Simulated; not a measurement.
# As3Ru: from a guess to a relaxed structure, part 3 of 3

The task: take a trial cell of As3Ru to zero force and stress.

DFT PBE, scalar-relativistic, plane waves, PAW. Earlier steps stand in the parts before.

**4. Spin check on a coarse mesh**

input.yaml reads:

```yaml
crystal:
  lattice:
    - [4.0823344314, 0.0, 0.0]
    - [0.0, 4.0823344314, 0.0]
    - [0.0, 0.0, 4.0823344314]
  atoms:
    - { symbol: As, position: [0.5, 0.5, 0.0] }
    - { symbol: As, position: [0.5, 0.0, 0.5] }
    - { symbol: As, position: [0.0, 0.5, 0.5] }
    - { symbol: Ru, position: [0.0, 0.0, 0.0], spin: 1.0 }
basis:
  ecutwfc: 420
kpoints:
  mp_grid: { grid: [4, 4, 4] }
hamiltonian:
  xc: pbe
scf:
  occupations: { method: gaussian, width: 0.1 }
  lower_state_search: "off"
output:
  forces: true
  stress: true
  eigenvalues: true
  populations: true
magnetization:
  spin_polarized: true
```

The run is started by

```sh
dft run input.yaml --threads 1 --pin off --max-ram 2560MiB --backend cpu --events-out ev --progress --plain --runs-dir out
```

Log, cut to the lines that bear on the results:

```text
[...]
SCF converged after 21 iterations
Magnetization: 0.0006 μB (30.5003 up, 30.4997 down)
Absolute magnetization: 0.0009 μB (∫|ρ↑−ρ↓|, with the PAW one-centre terms)
Spin contamination: 0.0000 ħ² per cell (⟨S²⟩ above its minimum at these occupations)
[...]
       -0.004989       0.000000       0.000000
        0.000000      -0.004989       0.000000
        0.000000       0.000000      -0.004989
  P = ⅓ Tr σ = -0.0050 GPa (-0.050 kbar)
--- Band table (eV; the first three rows and the last of 20) ---
[...]
--- Löwdin populations: 4 sites ---
  site symbol       q [e]    m [muB]
     0     As     14.9285    -0.0000
     1     As     14.9285    -0.0000
     2     As     14.9285    -0.0000
     3     Ru     15.9546     0.0008
  spilling = 0.004260 (of n_electrons = 61.000000)
```

It took 5.3 s on 1 thread of Intel Xeon Platinum 8488C (Sapphire Rapids), shared host; peak memory 0.4 GiB.

Per atom:

```
atom  Löwdin electrons
 As1             14.93
 As2             14.93
 As3             14.93
 Ru4             15.95
```

The Löwdin counts miss 0.26 of the 61 electrons, which the atomic orbitals do not span, so they are no charges.

The same cell is solved with trial moments on Ru. The largest site moment that stays is 0.00 μB and the cell's total 0.00 μB. The workflow keeps spin only above 0.25 μB on a site, so the next run goes without spin.

**5. Final relaxation**

The end of the coarse run is made exact in the group found at a tolerance of 0.06 Å and reduced to its primitive cell.

input.yaml reads:

```yaml
crystal:
  lattice:
    - [4.0823344314, 0.0, 0.0]
    - [0.0, 4.0823344314, 0.0]
    - [0.0, 0.0, 4.0823344314]
  atoms:
    - { symbol: As, position: [0.5, 0.5, 0.0] }
    - { symbol: As, position: [0.5, 0.0, 0.5] }
    - { symbol: As, position: [0.0, 0.5, 0.5] }
    - { symbol: Ru, position: [0.0, 0.0, 0.0] }
basis:
  ecutwfc: 420
kpoints:
  mp_grid: { grid: [12, 12, 12] }
hamiltonian:
  xc: pbe
scf:
  occupations: { method: gaussian, width: 0.1 }
output:
  forces: true
  stress: true
  eigenvalues: true
  write_density: true
  write_potential: true
  elf: true
  volumetric_format: npy
relax:
  adjacent_minimum: "off"
  f_tol: 0.01
  max_steps: 80
  cell: { stress_tol: 0.05 }
```

The run is started by

```sh
dft run input.yaml --threads 1 --pin off --max-ram 2560MiB --backend cpu --events-out ev --progress --plain --runs-dir out
```

Log, cut to the lines that bear on the results:

```text
Warning: RAYON_NUM_THREADS=1 ignored (pool sized by the plan → 1); use --threads N
[...]
[... 4 set-up lines as earlier in the session ...]
[...]
Crystal: 4 atoms, lattice volume = 68.034 Å³
[...]
  cell:  # Å, volume = 68.4619 Å³
    - [4.090876227733071, -6.419766481290786e-35, 3.209883240645393e-35]
    - [6.419766481290786e-35, 4.090876227733071, 3.209883240645393e-35]
    - [-3.209883240645393e-35, 3.209883240645393e-35, 4.090876227733071]
  atoms:
    - { symbol: As, position: [0.5, 0.5, 3.9289641238355276e-49] }
    - { symbol: As, position: [0.5, 4.603837213133807e-49, 0.5] }
    - { symbol: As, position: [-1.7032193115062517e-48, 0.5, 0.5] }
    - { symbol: Ru, position: [-6.843951887249526e-48, -4.8885370623210905e-49, -7.262969349734191e-49] }
```

Run time: 30 s. Hardware: 1 thread of Intel Xeon Platinum 8488C (Sapphire Rapids), shared host; peak memory 0.52 GiB.

Step by step:

```
step  energy from step 1 (eV/cell)  largest force component (eV/Å)  pressure (GPa)  volume (Å³)
   1                        0.0000                          0.0000            0.74        68.03
   2                        0.0007                          0.0000           -0.88        68.98
   3                       -0.0009                          0.0000           -0.01        68.46
   4                       -0.0010                          0.0000           -0.01        68.46
```

Step 1 is the start. Step 4 repeats the geometry before it on a plane-wave basis chosen anew for that cell, so its energy need not be comparable with the rows above. Step 2 was tried and not accepted.

|  | before | after | change |
| --- | --- | --- | --- |
| a (Å) | 4.082 | 4.091 | +0.2 % |
| b (Å) | 4.082 | 4.091 | +0.2 % |
| c (Å) | 4.082 | 4.091 | +0.2 % |
| volume (Å³/atom) | 17.01 | 17.12 | +0.6 % |
| shortest distance (Å) | 2.887 | 2.893 | +0.2 % |
| space group (0.01 Å) | Pm-3m | Pm-3m | same |

Forces and stress were held to the start's 48 operations: a distortion of lower symmetry was not tested.

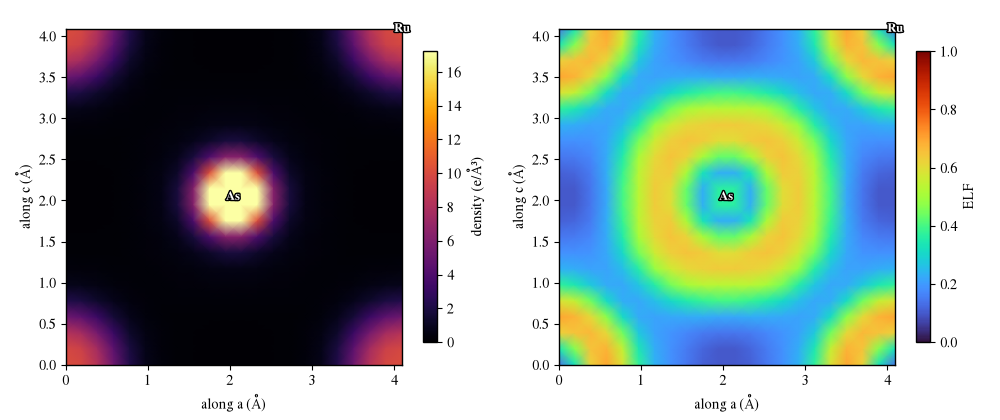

Density (left) and ELF (right) in a lattice plane of the grid's cell (edges 4.09 and 4.09 Å, at 0.000 of the third edge), which holds As and Ru. Only atoms in the plane are labelled; the density scale stops at 17.22 e/Å³. Both are smooth fields of the valence electrons: close to the nuclei they are not physical.

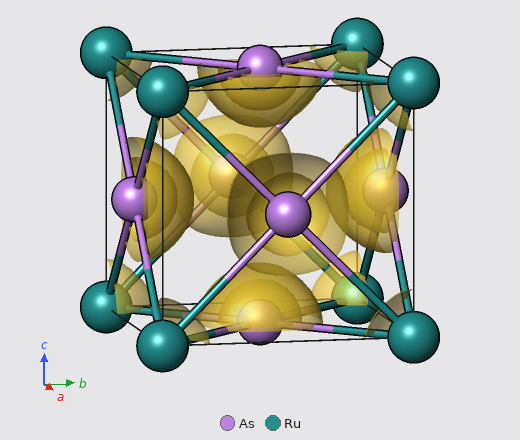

Surface of ELF = 0.59, drawn in one cell.

The highest ELF values outside the cores: 0.65 in the shell around As, 0.8 Å from As.

**6. Variant: xc_grid 1**

Edit input.yaml of step 5 so:

```diff
@@ -12,2 +12,3 @@
   ecutwfc: 420
+  xc_grid: 1
 kpoints:
@@ -20,8 +21,4 @@
   forces: true
+  eigenvalues: true
   stress: true
-  eigenvalues: true
-  write_density: true
-  write_potential: true
-  elf: true
-  volumetric_format: npy
 relax:
```

The run is started by

```sh
dft run input.yaml --threads 1 --pin off --max-ram 2560MiB --backend cpu --events-out ev --progress --plain --runs-dir out
```

Log, cut to the lines that bear on the results:

```text
Warning: RAYON_NUM_THREADS=1 ignored (pool sized by the plan → 1); use --threads N
[...]
[... 4 set-up lines as earlier in the session ...]
[...]
Crystal: 4 atoms, lattice volume = 68.034 Å³
Basis set: ecut = 420 eV, 1357 PW (Γ)
[...]
  cell:  # Å, volume = 68.4619 Å³
    - [4.090876698811139, -9.62964972193618e-35, 1.6049416203226964e-34]
    - [3.209883240645393e-35, 4.090876698811139, -4.81482486096809e-35]
    - [1.6049416203226964e-34, -4.81482486096809e-35, 4.090876698811139]
  atoms:
    - { symbol: As, position: [0.5, 0.5, 1.6838417673580833e-49] }
    - { symbol: As, position: [0.5, 2.7262200042940396e-49, 0.5] }
    - { symbol: As, position: [-3.044279004795011e-48, 0.5, 0.5] }
    - { symbol: Ru, position: [-1.4805283674458158e-48, 2.8370974022399192e-49, 1.6760698499386598e-49] }
```

It took 28 s on 1 thread of Intel Xeon Platinum 8488C (Sapphire Rapids), shared host; peak memory 0.51 GiB.

```
    run     ending  energy change  pressure (GPa)  gap (eV)  force (eV/Å)  cycles  time
 step 5  converged              0             0.0      0.00          0.00       -  30 s
variant  converged   0.0 meV/atom             0.0      0.00          0.00       -  28 s
```

Changing the numerical grids hardly moves the energy: 0.0 meV/atom.

**7. Outcome**

What follows sums up all 3 parts. Changes of volume or cell count from the first structure of part 1.

```
                              quantity                                                                      value
symmetry at the end (tolerance 0.05 Å)                                                space group Pm-3m (No. 221)
                     conventional cell  a = 4.091 Å, b = 4.091 Å, c = 4.091 Å, α = 90.00°, β = 90.00°, γ = 90.00°
                                volume                                                              17.12 Å³/atom
              energy over the elements                                                              +0.50 eV/atom
                       gap on the mesh                                                               none (metal)
```

In words: The space group Pm-3m (No. 221) is kept, and the volume per atom shrinks by 20.3 % from the first guess. With a positive formation energy it can't be a ground state. No finished test with a distortion of lower symmetry is shown, so the end may be a saddle point. Other magnetic orders were not searched.
